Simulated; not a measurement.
# MgB₂ seen along its three axes

MgB₂, hexagonal, space group P6/mmm (No. 191), a = 3.045 Å and c = 3.478 Å. This is the relaxed structure, by PBE with D3(BJ) dispersion.

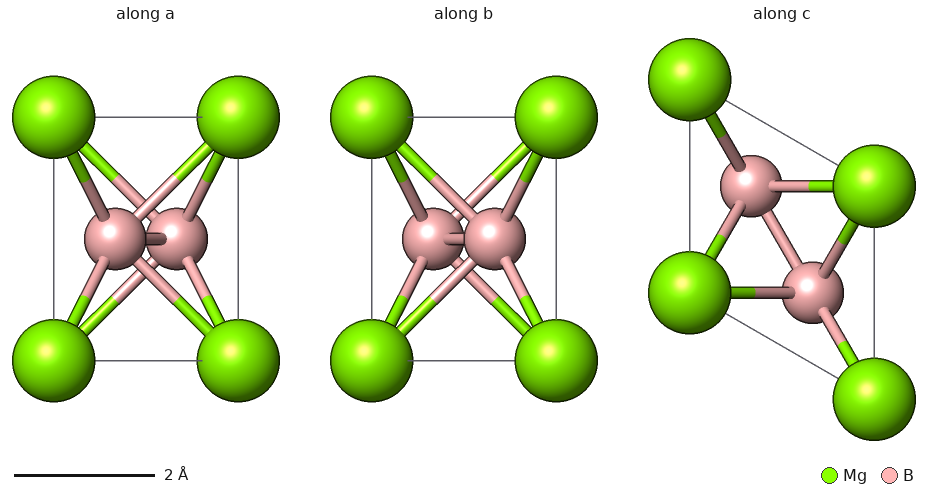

Down c the outline of the cell is a rhombus with angles of 60° and 120°, 3.04 Å on a side. The other two views show the cell's height c = 3.48 Å.

Atoms that lie behind one another merge in such a view: the 10 balls drawn show at 6 places down a, 6 places down b and 6 places down c.

Measured cost: 5.5 s on 4 threads of AMD EPYC 9R45 (Zen 5), shared host (cell relaxation, PBE+D3(BJ), MgB2, 3 atoms, k-mesh 15×15×10, cutoff 420 eV).
